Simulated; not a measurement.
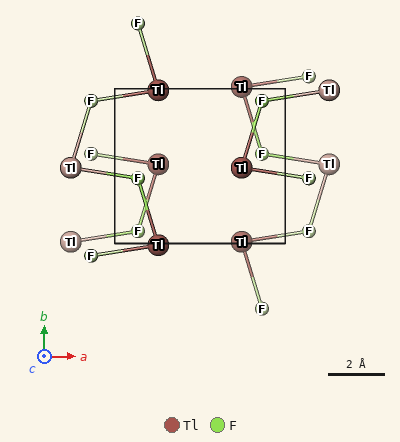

Figure 1. The input geometry (ball-and-stick view of the cell of the calculation, along the c axis; neighbours outside the cell are drawn fainter).

**Run report: TlF, dielectric-response calculation**

- system: TlF (Pbcm, 8 atoms in the cell)
- method: DFT, PBE, plane-wave PAW, default files, scalar-relativistic, no spin polarisation

The structure derives from a Materials Project entry. It belongs to a series of runs on one base structure; here: electronic dielectric tensor. Figures and captions count atoms from 1; the log counts them from 0 in places.

### Input
```yaml
crystal:
  lattice:
    - [6.13598387, 0.0, 0.0]
    - [0.0, 5.56128201, 0.0]
    - [0.0, 0.0, 5.04398845]
  atoms:
    - { symbol: Tl, position: [0.25606768, 0.51100819, 0.25] }
    - { symbol: Tl, position: [0.74393232, 0.48899181, 0.75] }
    - { symbol: Tl, position: [0.74393232, 0.01100819, 0.25] }
    - { symbol: Tl, position: [0.25606768, 0.98899181, 0.75] }
    - { symbol: F, position: [0.86287836, 0.57919857, 0.25] }
    - { symbol: F, position: [0.13712164, 0.42080143, 0.75] }
    - { symbol: F, position: [0.13712164, 0.07919857, 0.25] }
    - { symbol: F, position: [0.86287836, 0.92080143, 0.75] }
kpoints:
  mp_grid: { grid: [3, 4, 4] }
scf:
  occupations: { method: fixed }
hamiltonian:
  xc: pbe
  pseudopotentials: { kind: paw }
output:
  forces: true
dielectric:
  field_mesh: kpoints
```

Run as:
```bash
dft run input.yaml --threads 1 --pin off --max-ram 3072MiB --backend cpu --events-out ev --progress --plain --runs-dir out
```

### The program's output
```
Engine: dft, aarch64-unknown-linux-gnu
Pseudopotentials: kind: paw
Pseudopotential: Tl, paw, valence charge 13, recommended cutoff 420 eV (normal), Tl.paw
Pseudopotential: F, paw, valence charge 7, recommended cutoff 420 eV (normal), F.paw
Functional definition: PBE
  parameter kappa = 0.804
  parameter beta = 0.06672455060314922
  exchange = pbe_x(kappa = kappa, mu = beta*pi^2/3)
  correlation = pbe_c(beta = beta)
Crystal: 8 atoms, lattice volume = 172.121 Å³
Basis set: ecut = 420 eV, 3351 PW (Γ), exchange–correlation on 90×80×72 points (8 copies of the dense FFT grid, shifted against one another)
Bands: 48, of which v1, the nominal top of the filled ones, is band 40 counted from 1 (39 counted from 0)
Symmetry: 8 space group operations
k-points: 26 of 48 (irreducible under 1 space group operation, time reversal used)
Non-local potential: Tl, projectors of the file, l = 0: 2, l = 1: 2, l = 2: 2, l = 3: 1
Non-local potential: F, projectors of the file, l = 0: 2, l = 1: 2, l = 2: 1
PAW form: soft (Blöchl's): semilocal exchange-correlation on the pseudo side does not see the compensation charge
PAW one-centre angular grid: Tl, 590 points (default); XC on 64 Gauss nodes
PAW one-centre angular grid: F, 110 points (default); XC on 64 Gauss nodes
Initial density: superposition of atomic densities (neutral atoms: chi_scale 0, normalization atom), corrected by the library's trained network
Initial wavefunctions: pseudopotential atomic-orbital guess
Functional: x = pbe(κ = 0.804, μ = 0.2195149727645171), c = pbe(β = 0.06672455060314922)
SCF iter   1: F=—  HF=-49012.659166 eV  |F-HF|=—  |Δ(HF+E_count)|=         —  Δρ=1.05e-3  dr2=2.24e-3  ethr=1.77e-3  ⟨swp⟩=4.6  Hψ=3704  notcnv=0  defer=138
preconditioner: auto → Resta (q_TF=auto, 2.401 Å⁻¹)  ε∞=4.7  [insulator: Δε(μ)=3.417 eV  Ē_g=13.217 eV  n_scr=38 (ndim 8)  ℏωp=25.3 eV  f_vac=0.016  ε∞_Penn≈4.7]
SCF iter   2: F=—  HF=-49012.664084 eV  |F-HF|=—  |Δ(HF+E_count)|=   4.92e-3  Δρ=5.74e-4  dr2=6.49e-4  ethr=2.80e-6  ⟨swp⟩=2.2  Hψ=2556  notcnv=0  defer=152
SCF iter   3: F=—  HF=-49012.664499 eV  |F-HF|=—  |Δ(HF+E_count)|=   4.15e-4  Δρ=1.89e-4  dr2=5.20e-5  ethr=8.11e-7  ⟨swp⟩=2.0  Hψ=2153  notcnv=0  defer=152
SCF iter   4: F=—  HF=-49012.664525 eV  |F-HF|=—  |Δ(HF+E_count)|=   2.58e-5  Δρ=1.80e-4  dr2=3.90e-5  ethr=6.50e-8  ⟨swp⟩=2.0  Hψ=2201  notcnv=0  defer=89
SCF iter   5: F=—  HF=-49012.664512 eV  |F-HF|=—  |Δ(HF+E_count)|=   1.25e-5  Δρ=2.70e-5  dr2=1.29e-6  ethr=4.87e-8  ⟨swp⟩=2.0  Hψ=2200  notcnv=0  defer=87
SCF iter   6: F=—  HF=-49012.664516 eV  |F-HF|=—  |Δ(HF+E_count)|=   4.10e-6  Δρ=9.44e-6  dr2=1.80e-7  ethr=1.62e-9  ⟨swp⟩=2.0  Hψ=2097  notcnv=0  defer=87
SCF iter   7: F=—  HF=-49012.664516 eV  |F-HF|=—  |Δ(HF+E_count)|=   2.30e-7  Δρ=2.48e-6  dr2=1.25e-8  ethr=2.25e-10  ⟨swp⟩=2.5  Hψ=2063  notcnv=0  defer=87
SCF iter   8: F=—  HF=-49012.664516 eV  |F-HF|=—  |Δ(HF+E_count)|=   2.99e-9  Δρ=6.54e-7  dr2=7.12e-10  ethr=1.56e-11  ⟨swp⟩=2.6  Hψ=2135  notcnv=0  defer=87
SCF iter   9: F=-49012.664516 eV  HF=-49012.664516 eV  |F-HF|=3.64e-11  |Δ(HF+E_count)|=  3.42e-10  Δρ=1.15e-7  dr2=2.51e-11  ethr=1.00e-12  ⟨swp⟩=10.1  Hψ=6014  notcnv=0
SCF 1 converged in 9 iterations: F = -49012.664516 eV  dr2 = 2.51e-11
  greatest PAW one-centre occupation: 0.969 electrons in one spin orbital (limit 2), on the Tl atom at site 3 (counted from 0), in its partial waves of l = 2
```

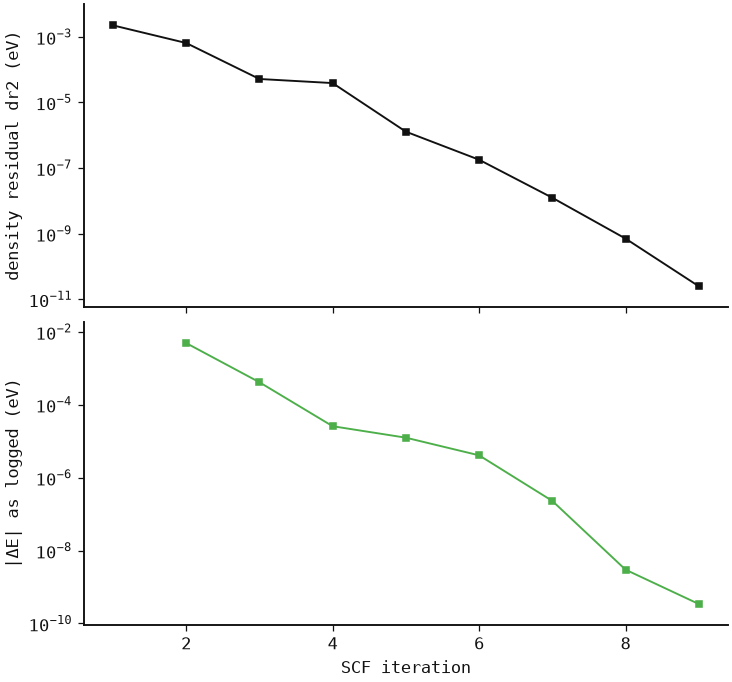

Figure 2. Convergence of the self-consistent field: density residual dr2 and size of the energy change against the SCF iteration. The residual falls at every step.

```
NSCF: frozen V_eff on 4 k-points
DFPT response loops at Γ: preconditioner auto → Resta (q_TF=auto, 2.401 Å⁻¹)  ε∞=4.2 (no band partly filled); β = 1.00, the filter's whole step (`scf.mixing.beta` (0.50) is not read by the response loops at its default; to damp them type it under 1.00, their step now; it binds the ground state too); Broyden in place of MSR1
WARN: field response: the 3×4×4 k-mesh looks too coarse for the field response at k = (0.0000, 0.0000, 0.0000), direct gap 4.257 eV: take ε∞, Z* and everything formed from them as unconverged in the mesh. The response there varies over an interband length of 1.55 Å as this mesh's differences read it, which a coarse mesh reads short; the mesh's real-space period, 18.4 Å, is under 14 times that, 21.7 Å: field_mesh: auto, beside no phonons.dynamical_quadrupoles, solves it inside a basis that this mesh spans and, under method: fd, where it gets none, on a denser mesh; else type a denser kpoints.mp_grid, and compare
SCF converged after 9 iterations
Free energy (F): -49012.664516 eV
Harris-Foulkes:  -49012.664516 eV  (|F-HF|=3.64e-11)
Internal energy: -49012.664516 eV  (E = F + TS)
E sigma→0 (E₀):  -49012.664516 eV
Fermi energy:    5.005945 eV
--- Per-component energies (eV) ---
  E_band       = -195.377992
  E_kinetic    = 2156.069384
  E_local      = -6508.930503  (includes V_loc(G=0)·N_el)
  E_nonlocal   = 1565.820482
  E_hartree    = 2458.245182
  E_xc         = -1243.849687
  E_vxc        = -978.453882  (∫ρ·V_xc dr)
  E_paw        = -41453.116741  (= ΣΔE_a)
  E_vpaw       = -1346.382071  (= ΣTr[D̂ρ^β])
  E_aug_tail   = 0.008329  (compensation charges beyond the density's cutoff)
  E_ewald      = -5986.910962
  E_smearing   = -0.000000  (= −TS)
  E_closure    = 0.000000  (closes the sum)
  Σ components = -49012.664516   (vs F -49012.664516, Δ=0.00e0)
--- Forces (eV/Å), atoms counted from 1 ---
  atom   1  Tl     0.15120803     0.05296856     0.00000000
  atom   2  Tl    -0.15120803    -0.05296856    -0.00000000
  atom   3  Tl    -0.15120803     0.05296856     0.00000000
  atom   4  Tl     0.15120803    -0.05296856    -0.00000000
  atom   5  F     -0.09502691    -0.04690840    -0.00000000
  atom   6  F      0.09502691     0.04690840     0.00000000
  atom   7  F      0.09502691    -0.04690840    -0.00000000
  atom   8  F     -0.09502691     0.04690840     0.00000000
  max |Σ_I F_I| component: 1.39e-17 eV/Å
--- Band table (eV; the first three rows and the last of 26) ---
  k-point 0: bands = ["-15.9537", "-15.7573", "-15.7536", "-15.7266", "-4.0809", "-4.0313", "-4.0107", "-3.9983", "-3.9808", "-3.8920", "-3.8910", "-3.8315", "-3.7846", "-3.7803", "-3.7599", "-3.7478", "-3.7445", "-3.7432", "-3.7345", "-3.7117", "-3.6918", "-3.6801", "-3.6455", "-3.6452", "0.5931", "0.7985", "1.3660", "1.6714", "1.9122", "1.9392", "2.0626", "2.5246", "2.5759", "2.7775", "2.8136", "2.9361", "3.0816", "4.3941", "4.6702", "4.7241", "8.9814", "9.0357", "9.6215", "11.2281", "11.5627", "12.0176", "12.9283", "13.0400"]
  k-point 1: bands = ["-15.9174", "-15.7565", "-15.7527", "-15.7501", "-4.0249", "-3.9868", "-3.9837", "-3.9582", "-3.9513", "-3.9043", "-3.8687", "-3.8357", "-3.8211", "-3.8098", "-3.7937", "-3.7723", "-3.7598", "-3.7533", "-3.7471", "-3.7246", "-3.7030", "-3.6922", "-3.6880", "-3.6800", "0.6005", "0.6301", "0.9280", "1.0419", "1.9959", "2.0769", "2.4681", "2.6173", "2.7357", "2.8831", "2.8994", "2.9639", "3.4789", "4.4067", "4.6212", "4.8379", "9.3438", "9.4016", "9.9589", "10.7704", "11.6030", "11.9728", "12.2448", "12.2822"]
  k-point 2: bands = ["-15.8337", "-15.8337", "-15.7474", "-15.7474", "-3.9362", "-3.9362", "-3.8896", "-3.8896", "-3.8879", "-3.8879", "-3.8705", "-3.8705", "-3.8432", "-3.8432", "-3.8353", "-3.8353", "-3.8036", "-3.8036", "-3.7842", "-3.7842", "-3.7203", "-3.7203", "-3.6960", "-3.6960", "0.5569", "0.5569", "0.6492", "0.6492", "2.3267", "2.3267", "2.3758", "2.3758", "2.8974", "2.8974", "3.1203", "3.1203", "3.9088", "3.9088", "4.9353", "4.9353", "10.0515", "10.0515", "10.4234", "10.4234", "11.2844", "11.2844", "11.5406", "11.5406"]
  k-point 25: bands = ["-15.8948", "-15.7909", "-15.7484", "-15.7330", "-4.0253", "-3.9930", "-3.9622", "-3.9548", "-3.9240", "-3.8962", "-3.8800", "-3.8646", "-3.8554", "-3.8300", "-3.8126", "-3.7971", "-3.7907", "-3.7732", "-3.7662", "-3.7295", "-3.7124", "-3.7025", "-3.6858", "-3.6732", "0.0317", "0.6903", "0.7779", "1.1029", "2.1991", "2.3279", "2.6686", "2.7560", "2.8142", "2.9935", "3.0614", "3.1187", "3.7508", "4.4913", "4.7137", "4.8253", "8.7959", "8.9076", "9.3385", "10.2846", "11.5221", "11.9175", "12.3236", "12.6730"]
--- Dielectric response (ions clamped): 3 representative field directions + reference, on 26 of 48 k-points (Σ response iterations 28) ---
  k mesh reduced under 1 symmetry operation, with k and −k counted as one. Each operation leaves every solved perturbation unchanged. A smaller set is not considered because the run solves the response to a homogeneous field
  ε∞ (high-frequency dielectric tensor):
        4.325846    -0.000000    -0.000000
       -0.000000     4.379334     0.000000
        0.000000     0.000000     4.489086
  Born effective charges Z* (e; rows j = field, columns β = displacement):
    site 0:
         1.93357    0.22625    0.00000
         0.15040    1.69110    0.00000
         0.00000    0.00000    1.78646
    site 1:
         1.93357    0.22625    0.00000
         0.15040    1.69110    0.00000
         0.00000    0.00000    1.78646
    site 2:
         1.93357   -0.22625   -0.00000
        -0.15040    1.69110    0.00000
        -0.00000    0.00000    1.78646
    site 3:
         1.93357   -0.22625   -0.00000
        -0.15040    1.69110    0.00000
        -0.00000    0.00000    1.78646
    site 4:
        -1.93357    0.28372    0.00000
         0.31725   -1.69110   -0.00000
         0.00000   -0.00000   -1.78646
    site 5:
        -1.93357    0.28372    0.00000
         0.31725   -1.69110   -0.00000
         0.00000   -0.00000   -1.78646
    site 6:
        -1.93357   -0.28372   -0.00000
        -0.31725   -1.69110   -0.00000
        -0.00000   -0.00000   -1.78646
    site 7:
        -1.93357   -0.28372   -0.00000
        -0.31725   -1.69110   -0.00000
        -0.00000   -0.00000   -1.78646
  Z* charge neutrality: 7.467e-5 e pre-enforcement
  k-mesh period / interband length: 18.4 Å / 1.55 Å = 11.86 at k = (0.0000, 0.0000, 0.0000), direct gap 4.257 eV — UNDER 14: by this measure the k-mesh is too coarse for the response
```

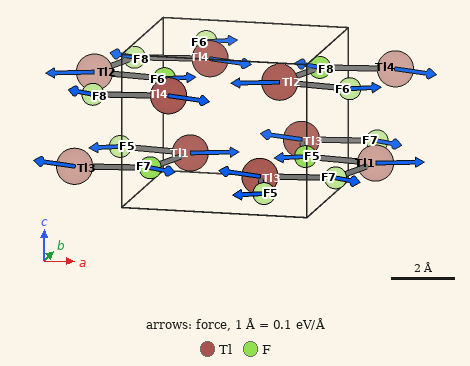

Figure 3. Forces on the atoms as blue arrows (ball-and-stick view of the cell of the calculation, seen slightly off an axis; neighbours outside the cell are drawn fainter; atoms are numbered from 1 in the order of the input). The largest act on all 4 Tl atoms (0.16 eV/Å); all 4 F atoms (0.11 eV/Å). The geometry is not a stationary point of this energy.

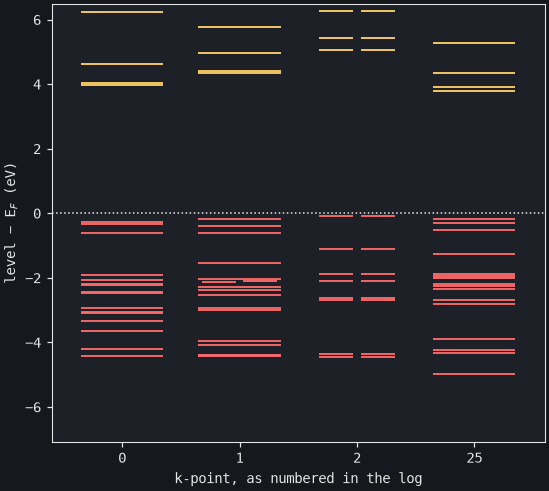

Figure 4. Kohn–Sham levels near the Fermi level (dotted) at the few k-points that the log prints; levels within 0.02 eV of each other stand side by side. Among these points the highest filled and lowest empty levels are 3.86 eV apart; the gap on the full mesh, 3.42 eV, has an edge at a point that isn't printed.

### Key numbers

```json
{"quantity": "outcome", "value": "converged"}
{"quantity": "space group (tolerance 0.01 Å)", "value": "Pbcm (57)"}
{"quantity": "electrons treated", "value": "80"}
{"quantity": "free energy", "value": "−49012.6645 eV"}
{"quantity": "Fermi energy", "value": "5.006 eV"}
{"quantity": "gap on the k-point mesh", "value": "3.42 eV"}
{"quantity": "largest force (length of the vector)", "value": "0.160 eV/Å"}
{"quantity": "ε∞ (xx, yy, zz)", "value": "4.33, 4.38, 4.49"}
{"quantity": "Born charges (mean of the diagonal)", "value": "all 4 Tl atoms (1.80 e); all 4 F atoms (−1.80 e)"}
{"quantity": "hardware", "value": "1 thread of Arm Neoverse V2, 24 GiB of memory available, shared host"}
{"quantity": "wall time", "value": "2.9 min"}
{"quantity": "peak memory", "value": "0.95 GiB"}
```

### Notes

Warnings of the run: the k-point mesh is coarse for the field response. Spin–orbit coupling is left out, which matters for Tl.
